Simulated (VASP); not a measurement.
Run report: CeSnRu, efg calculation (part 1 of 5)

System: CeSnRu (C2/m, 12 atoms in the cell).
Method: Kohn-Sham DFT of a periodic cell, PBEsol, DFT+U, VASP PAW PBE potentials, recommended, spin-polarised (VASP 6.6.1).

The structure derives from a Materials Project entry.

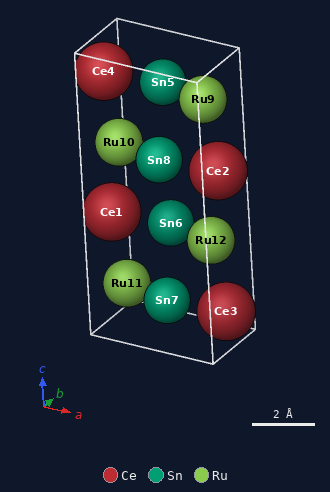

Figure 1. The structure as given in the input (spheres-only view of the reduced cell, seen slightly off an axis; atoms are numbered from 1 in the order of the input).

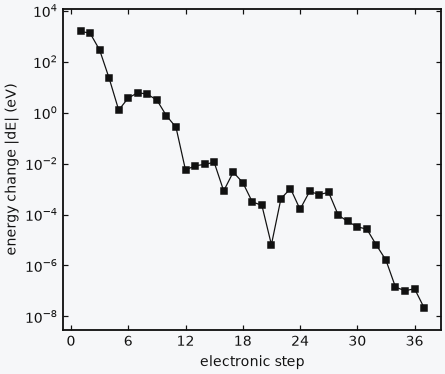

Figure 2. Convergence of the self-consistent field: energy change |dE| against the electronic step. It takes 37 electronic steps. The density is held fixed in the first few steps, and dE rises again when its update begins.

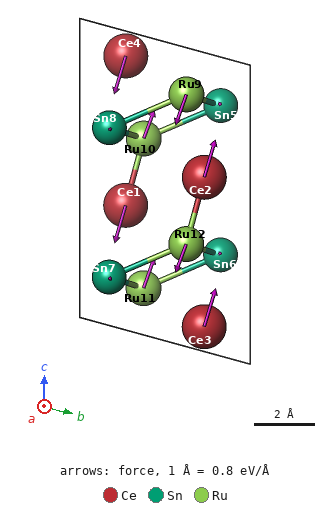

Figure 3. Forces on the atoms as pink arrows (ball-and-stick view of the reduced cell, along the a axis; atoms are numbered from 1 in the order of the input). The largest act on Ce3, Ce4 (1.08 eV/Å); Ce1, Ce2 (1.06 eV/Å); Ru9, Ru11 (0.88 eV/Å); Ru10, Ru12 (0.83 eV/Å). The geometry is not a stationary point of this energy.

These pictures come from the run below.

## INCAR
```
PREC = Accurate
ENCUT = 200
EDIFF = 1E-7
ISMEAR = -1
SIGMA = 0.05
LREAL = False
LASPH = True
NELM = 100
ALGO = Normal
ISIF = 2
LWAVE = False
LCHARG = False
ISPIN = 2
MAGMOM = 1 1 1 1 0 0 0 0 0 0 0 0
LORBIT = 11
LMAXMIX = 6
LDAU = True
LDAUTYPE = 2
LDAUL = 3 -1 -1
LDAUU = 5 0 0
LDAUJ = 0 0 0
LDAUPRINT = 1
GGA = PS
LEFG = True
```

## KPOINTS
```
regular mesh
0
Gamma
  8 8 4
```

## POSCAR
```
CeSnRu
1.0
    5.8972577168     -2.4183578600      0.0000000000
    5.8972577168      2.4183578600      0.0000000000
   -2.6415727294      0.0000000000      9.6331202497
Ce Sn Ru
4 4 4
Direct
    0.8655237600      0.8655237600      0.5829337100
    0.1344762400      0.1344762400      0.4170662900
    0.1348896400      0.1348896400      0.9169448800
    0.8651103600      0.8651103600      0.0830551200
    0.5859974800      0.5859974800      0.1619578600
    0.5868012800      0.5868012800      0.6616901000
    0.4140025200      0.4140025200      0.8380421400
    0.4131987200      0.4131987200      0.3383099000
    0.1870165900      0.1870165900      0.1562287100
    0.8123999700      0.8123999700      0.3430240800
    0.8129834100      0.8129834100      0.8437712900
    0.1876000300      0.1876000300      0.6569759200
```

Run as:
```bash
cat potpaw_PBE.64/Ce/POTCAR potpaw_PBE.64/Sn_d/POTCAR potpaw_PBE.64/Ru_pv/POTCAR > POTCAR
mpirun -np 1 vasp_std > vasp.out
```

## OSZICAR
```
N       E                     dE             d eps       ncg     rms          rms(c)
DAV:   1     0.153298541634E+04    0.15330E+04   -0.44023E+04 31086   0.107E+03
DAV:   2     0.222608919473E+03   -0.13104E+04   -0.12303E+04 33372   0.385E+02
DAV:   3    -0.639903632800E+02   -0.28660E+03   -0.27346E+03 37024   0.153E+02
DAV:   4    -0.861768478544E+02   -0.22186E+02   -0.21358E+02 43632   0.443E+01
DAV:   5    -0.874334842762E+02   -0.12566E+01   -0.12386E+01 54936   0.112E+01    0.469E+01
DAV:   6    -0.837074090009E+02    0.37261E+01   -0.56976E+01 41556   0.201E+01    0.265E+01
DAV:   7    -0.897706383169E+02   -0.60632E+01   -0.23011E+02 44680   0.480E+01    0.225E+01
DAV:   8    -0.844928583546E+02    0.52778E+01   -0.28331E+01 45640   0.155E+01    0.157E+01
DAV:   9    -0.813966648693E+02    0.30962E+01   -0.78534E+00 47144   0.781E+00    0.805E+00
DAV:  10    -0.806431911616E+02    0.75347E+00   -0.19246E+00 48032   0.383E+00    0.441E+00
DAV:  11    -0.803762998891E+02    0.26689E+00   -0.10490E+00 50200   0.277E+00    0.141E+00
DAV:  12    -0.803818540911E+02   -0.55542E-02   -0.28510E-01 49280   0.128E+00    0.111E+00
DAV:  13    -0.803900759403E+02   -0.82218E-02   -0.60584E-02 53864   0.824E-01    0.105E+00
DAV:  14    -0.803992892181E+02   -0.92133E-02   -0.91352E-02 44936   0.787E-01    0.446E-01
DAV:  15    -0.804105447816E+02   -0.11256E-01   -0.72358E-02 44448   0.700E-01    0.878E-01
DAV:  16    -0.804096978327E+02    0.84695E-03   -0.36023E-02 46590   0.489E-01    0.505E-01
DAV:  17    -0.804051066441E+02    0.45912E-02   -0.94331E-03 49376   0.253E-01    0.392E-01
DAV:  18    -0.804033120378E+02    0.17946E-02   -0.51757E-03 47716   0.163E-01    0.337E-01
DAV:  19    -0.804030012647E+02    0.31077E-03   -0.39145E-03 42776   0.140E-01    0.242E-01
DAV:  20    -0.804032315316E+02   -0.23027E-03   -0.37181E-04 44000   0.470E-02    0.238E-01
DAV:  21    -0.804032249926E+02    0.65390E-05   -0.20156E-05 48608   0.104E-02    0.237E-01
DAV:  22    -0.804028042732E+02    0.42072E-03   -0.87610E-04 43776   0.687E-02    0.292E-01
DAV:  23    -0.804017628934E+02    0.10414E-02   -0.49466E-03 43456   0.155E-01    0.374E-01
DAV:  24    -0.804019233268E+02   -0.16043E-03   -0.71147E-03 44208   0.177E-01    0.392E-01
DAV:  25    -0.804027246277E+02   -0.80130E-03   -0.95900E-04 40664   0.669E-02    0.355E-01
DAV:  26    -0.804033345881E+02   -0.60996E-03   -0.12606E-03 41808   0.948E-02    0.241E-01
DAV:  27    -0.804040747779E+02   -0.74019E-03   -0.51048E-03 41496   0.173E-01    0.839E-02
DAV:  28    -0.804041701632E+02   -0.95385E-04   -0.46308E-04 43392   0.592E-02    0.745E-02
DAV:  29    -0.804042235186E+02   -0.53355E-04   -0.41261E-04 43584   0.505E-02    0.456E-02
DAV:  30    -0.804042563699E+02   -0.32851E-04   -0.14158E-04 43088   0.233E-02    0.406E-02
DAV:  31    -0.804042830538E+02   -0.26684E-04   -0.11771E-04 38792   0.260E-02    0.388E-02
DAV:  32    -0.804042893422E+02   -0.62884E-05   -0.25804E-05 43296   0.107E-02    0.357E-02
DAV:  33    -0.804042909646E+02   -0.16224E-05   -0.43371E-06 38544   0.519E-03    0.289E-02
DAV:  34    -0.804042911064E+02   -0.14185E-06   -0.12057E-06 32832   0.316E-03    0.268E-02
DAV:  35    -0.804042912086E+02   -0.10214E-06   -0.27613E-06 37288   0.452E-03    0.202E-02
DAV:  36    -0.804042910863E+02    0.12225E-06   -0.59462E-07 29616   0.212E-03    0.172E-02
DAV:  37    -0.804042910645E+02    0.21853E-07   -0.81021E-08 25440   0.105E-03
   1 F= -.80404291E+02 E0= -.80376520E+02  d E =-.555424E-01  mag=    -0.0013
```

## Parts of OUTCAR
```
PREC = Accurate
   ENCUT = 200
   EDIFF = 1E-7
   ISMEAR = -1
   LREAL = False
   LASPH = True
   NELM = 100
   ISIF = 2
   ISPIN = 2
   LORBIT = 11
   GGA = PS

 ion  position               nearest neighbor table
   1  0.866  0.866  0.583-  10 2.31  11 2.83   7 3.45   7 3.45
   2  0.134  0.134  0.417-  12 2.31   9 2.83   5 3.45   5 3.45
   3  0.135  0.135  0.917-   9 2.31  12 2.83   6 3.45   6 3.45
   4  0.865  0.865  0.083-  11 2.31  10 2.83   8 3.45   8 3.45
   5  0.586  0.586  0.162-   9 2.70   9 2.70  10 2.80   8 3.03   7 3.33   2 3.45   2 3.45
   6  0.587  0.587  0.662-  12 2.70  12 2.70  11 2.80   7 3.03   8 3.34   3 3.45   3 3.45
   7  0.414  0.414  0.838-  11 2.70  11 2.70  12 2.80   6 3.03   5 3.33   1 3.45   1 3.45
   8  0.413  0.413  0.338-  10 2.70  10 2.70   9 2.80   5 3.03   6 3.34   4 3.45   4 3.45
   9  0.187  0.187  0.156-   3 2.31   5 2.70   5 2.70   8 2.80   2 2.83  10 3.17  10 3.17
  10  0.812  0.812  0.343-   1 2.31   8 2.70   8 2.70   5 2.80   4 2.83   9 3.17   9 3.17
  11  0.813  0.813  0.844-   4 2.31   7 2.70   7 2.70   6 2.80   1 2.83  12 3.17  12 3.17
  12  0.188  0.188  0.657-   2 2.31   6 2.70   6 2.70   7 2.80   3 2.83  11 3.17  11 3.17

  LATTYP: Found a base centered monoclinic cell.
 ALAT       =    11.7945154336
 B/A-ratio  =     0.4100817662
 C/A-ratio  =     0.8468969605
 COS(beta)  =    -0.2644550686

  Lattice vectors:

 A1 = (   5.8972577168,  -2.4183578600,   0.0000000000)
 A2 = (   5.8972577168,   2.4183578600,   0.0000000000)
 A3 = (  -2.6415727294,   0.0000000000,   9.6331202497)

Analysis of symmetry for initial positions (statically):
=====================================================================
 Subroutine PRICEL returns:
 Original cell was already a primitive cell.

 Routine SETGRP: Setting up the symmetry group for a
 base centered monoclinic supercell.

 Subroutine GETGRP returns: Found  4 space group operations
 (whereof  4 operations were pure point group operations)
 out of a pool of  4 trial point group operations.

The static configuration has the point symmetry C_2h.

Analysis of symmetry for dynamics (positions and initial velocities):
=====================================================================
 Subroutine PRICEL returns:
 Original cell was already a primitive cell.

 Routine SETGRP: Setting up the symmetry group for a
 base centered monoclinic supercell.

 Subroutine GETGRP returns: Found  4 space group operations
 (whereof  4 operations were pure point group operations)
 out of a pool of  4 trial point group operations.

The dynamic configuration has the point symmetry C_2h.

Analysis of structural, dynamic, and magnetic symmetry:
=====================================================================
 Subroutine PRICEL returns:
 Original cell was already a primitive cell.

 Routine SETGRP: Setting up the symmetry group for a
 base centered monoclinic supercell.

 Subroutine GETGRP returns: Found  4 space group operations
 (whereof  4 operations were pure point group operations)
 out of a pool of  4 trial point group operations.

The overall configuration has the point symmetry C_2h.

 Subroutine INISYM returns: Found  4 space group operations
 (whereof  4 operations are pure point group operations),
 and found     1 'primitive' translations

----------------------------------------------------------------------------------------

                                     Primitive cell

  volume of cell :     274.7689

  direct lattice vectors                    reciprocal lattice vectors
     5.897257717 -2.418357860  0.000000000     0.084785170 -0.206751866  0.023249600
     5.897257717  2.418357860  0.000000000     0.084785170  0.206751866  0.023249600
    -2.641572729  0.000000000  9.633120250     0.000000000  0.000000000  0.103808525

  length of vectors
     6.373860943  6.373860943  9.988739271     0.224667316  0.224667316  0.103808525

  position of ions in fractional coordinates (direct lattice)
     0.865523760  0.865523760  0.582933710
     0.134476240  0.134476240  0.417066290
     0.134889640  0.134889640  0.916944880
     0.865110360  0.865110360  0.083055120
     0.585997480  0.585997480  0.161957860
     0.586801280  0.586801280  0.661690100
     0.414002520  0.414002520  0.838042140
     0.413198720  0.413198720  0.338309900
     0.187016590  0.187016590  0.156228710
     0.812399970  0.812399970  0.343024080
     0.812983410  0.812983410  0.843771290
     0.187600030  0.187600030  0.656975920

  ion indices of the primitive-cell ions
   primitive index   ion index
                 1           1
                 2           2
                 3           3
                 4           4
                 5           5
                 6           6
                 7           7
                 8           8
                 9           9
                10          10
                11          11
                12          12

----------------------------------------------------------------------------------------

 KPOINTS: regular mesh

Automatic generation of k-mesh.
 Grid dimensions read from file:
 generate k-points for:    8    8    4

 Generating k-lattice:

  Cartesian coordinates                     Fractional coordinates (reciprocal lattice)
     0.010598146 -0.025843983  0.002906200     0.125000000  0.000000000  0.000000000
     0.010598146  0.025843983  0.002906200     0.000000000  0.125000000  0.000000000
     0.000000000  0.000000000  0.025952131     0.000000000  0.000000000  0.250000000

  Length of vectors
     0.028083415  0.028083415  0.025952131

  Shift w.r.t. Gamma in fractional coordinates (k-lattice)
     0.000000000  0.000000000  0.000000000

 Subroutine IBZKPT returns following result:
 ===========================================

 Found     78 irreducible k-points:

 Following reciprocal coordinates:
            Coordinates               Weight
  0.000000  0.000000  0.000000      1.000000
  0.125000  0.000000  0.000000      4.000000
  0.250000  0.000000  0.000000      4.000000
  0.375000 -0.000000  0.000000      4.000000
  0.500000  0.000000  0.000000      2.000000
  0.125000  0.125000  0.000000      2.000000
  0.250000  0.125000  0.000000      4.000000
  0.375000  0.125000  0.000000      4.000000
  0.500000  0.125000  0.000000      4.000000
 -0.375000  0.125000 -0.000000      4.000000
 -0.250000  0.125000  0.000000      4.000000
 -0.125000  0.125000  0.000000      2.000000
  0.250000  0.250000  0.000000      2.000000
  0.375000  0.250000  0.000000      4.000000
  0.500000  0.250000  0.000000      4.000000
 -0.375000  0.250000 -0.000000      4.000000
 -0.250000  0.250000  0.000000      2.000000
  0.375000  0.375000  0.000000      2.000000
  0.500000  0.375000  0.000000      4.000000
 -0.375000  0.375000  0.000000      2.000000
  0.500000  0.500000  0.000000      1.000000
  0.000000  0.000000  0.250000      2.000000
  0.125000  0.000000  0.250000      4.000000
  0.250000  0.000000  0.250000      4.000000
 [... further k-points ...]
   k-points           NKPTS =     78   k-points in BZ     NKDIM =     78   number of bands    NBANDS=     98
   number of dos      NEDOS =    301   number of ions     NIONS =     12
   total plane-waves  NPLWV =  43200
   dimension x,y,z NGX =    30 NGY =   30 NGZ =   48
   dimension x,y,z NGXF=    60 NGYF=   60 NGZF=   96
   ions per type =               4   4   4
   NGX,Y,Z   is equivalent  to a cutoff of   7.82,  7.82,  7.99 a.u.
   NGXF,Y,Z  is equivalent  to a cutoff of  15.65, 15.65, 15.98 a.u.
 SYSTEM =  unknown system
   PREC   = accura    normal or accurate (medium, high low for compatibility)
   ISTART =      0    job   : 0-new  1-cont  2-samecut
   ICHARG =      2    charge: 1-file 2-atom 10-const
   ISPIN  =      2    spin polarized calculation?
   LNONCOLLINEAR =      F non collinear calculations
   LSORBIT =      F    spin-orbit coupling
   LASPH  =      T    aspherical Exc in radial PAW
   ENCUT  =  200.0 eV  14.70 Ry    3.83 a.u.   7.35  7.35 11.52*2*pi/ulx,y,z
   NELM   =    100;   NELMIN=  2; NELMDL= -5     # of ELM steps
   EDIFF  = 0.1E-06   stopping-criterion for ELM
   LREAL  =      F    real-space projection
   EDIFFG = 0.1E-05   stopping-criterion for IOM
   NSW    =      0    number of steps for IOM
   IBRION =     -1    ionic relax: 0-MD 1-quasi-New 2-CG
   NFREE  =      0    steps in history (QN), initial steepest desc. (CG)
   ISIF   =      2    stress and relaxation
   ISYM   =      2    0-nonsym 1-usesym 2-fastsym
   POTIM  = 0.5000    time-step for ionic-motion
   TEBEG  =    0.0;   TEEND  =   0.0 temperature during run
   PSTRESS=    0.0 pullay stress
   NELECT =     160.0000    total number of electrons
   NUPDOWN=      -1.0000    fix difference up-down
   EMIN   =  10.00;   EMAX   =-10.00  energy-range for DOS
   EFERMI =   0.00;   METHOD = LEGACY
   ISMEAR =    -1;   SIGMA  =   0.05  broadening in eV -4-tet -1-fermi 0-gaus
   EFERMI_NEDOS =   21; number of points for ismear=-14 and -15
   IALGO  =     38    algorithm
   IMIX   =      4    mixing-type and parameters
     AMIX     =   0.40;   BMIX     =  1.00
     AMIX_MAG =   1.60;   BMIX_MAG =  1.00
  volume/ion in A,a.u.               =      22.90       154.52
  Fermi-wavevector in a.u.,A,eV,Ry     =   1.367075  2.583397 25.427840  1.868893
  Thomas-Fermi vector in A             =   2.493159
   LORBIT       =     11    0 simple, 1 ext, 2 COOP (PROOUT), +10 PAW based schemes
 LDA+U is selected, type is set to LDAUTYPE =  2
   angular momentum for each species LDAUL =     3   -1   -1
   U (eV)           for each species LDAUU =   5.0  0.0  0.0
   J (eV)           for each species LDAUJ =   0.0  0.0  0.0
   GGA     = PS    functional components
   LHFCALC =     F    Hartree Fock is set to
   AEXX    =    0.0000 exact exchange contribution
   IVDW    =     0    specifies the selected vdW correction
   LEPSILON=     F    determine dielectric tensor
   LRPA    =     F    only Hartree local field effects (RPA)
 spin polarized calculation
  energy-cutoff  :      200.00
  volume of cell :      274.77
 maximum number of plane-waves:      1794
 NGX is ok and might be reduce to    30
   NGX = 15   NGY = 15   NGZ = 23

 number of electron     160.0000107 magnetization       0.0119628

atom =   1  type =  1  l = 3

 onsite density matrix

spin component  1

  0.0125 -0.0017 -0.0004 -0.0000  0.0000 -0.0000 -0.0000
 -0.0017  0.0210  0.0008  0.0000  0.0000  0.0000 -0.0000
 -0.0004  0.0008  0.0890 -0.0000 -0.0000 -0.0000 -0.0000
 -0.0000  0.0000 -0.0000  0.1667 -0.0427  0.0056 -0.0016
  0.0000  0.0000 -0.0000 -0.0427  0.0969 -0.0152  0.0066
 -0.0000  0.0000 -0.0000  0.0056 -0.0152  0.0265  0.0003
 -0.0000 -0.0000 -0.0000 -0.0016  0.0066  0.0003  0.0214

spin component  2

  0.0125 -0.0017 -0.0004 -0.0000  0.0000 -0.0000 -0.0000
 -0.0017  0.0210  0.0008  0.0000  0.0000  0.0000 -0.0000
 -0.0004  0.0008  0.0891 -0.0000 -0.0000 -0.0000 -0.0000
 -0.0000  0.0000 -0.0000  0.1671 -0.0428  0.0055 -0.0016
  0.0000  0.0000 -0.0000 -0.0428  0.0970 -0.0151  0.0066
 -0.0000  0.0000 -0.0000  0.0055 -0.0151  0.0265  0.0003
 -0.0000 -0.0000 -0.0000 -0.0016  0.0066  0.0003  0.0214

 occupancies and eigenvectors
```

Time and hardware: the VASP run behind this (12 atoms in its input) took 46 min on one MPI rank of Intel Xeon 6975P-C (Granite Rapids). The host was shared with other jobs, which can slow a run.
